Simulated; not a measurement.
# Phonon branches of Pb

Lead (Pb), cubic, space group Fm3̄m (No. 225), a = 5.033 Å. The phonons were computed with PBE by density-functional perturbation theory on 4 × 4 × 4 wavevectors, at the computed lattice constants. The density of states is smoothed a little.

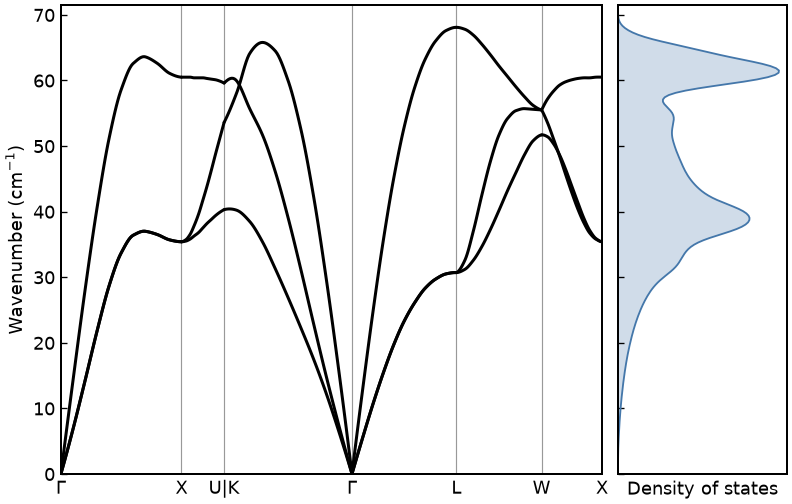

The density of states peaks near 62.0 cm⁻¹; half of all modes lie below 45.0 cm⁻¹. Along Γ–X, for example, the two lowest branches coincide: they are the transverse acoustic pair, which reaches 35.4 cm⁻¹ at X. With these modes the heat capacity at 300 K is 100 % of the Dulong–Petit value.

| point | frequencies (cm⁻¹) |
| --- | --- |
| Γ | 0.0 (3×) |
| X | 35.4 (2×), 60.5 |
| U, K | 40.3, 53.6, 59.6 |
| L | 30.7 (2×), 68.1 |
| W | 51.7, 55.5 (2×) |

Cost of the run (DFPT phonons, PBE, Pb, 1 atom, k-mesh 16×16×16, cutoff 420 eV, q-mesh 4×4×4): 96 s of wall time on 4 threads of Arm Neoverse V2, shared host.
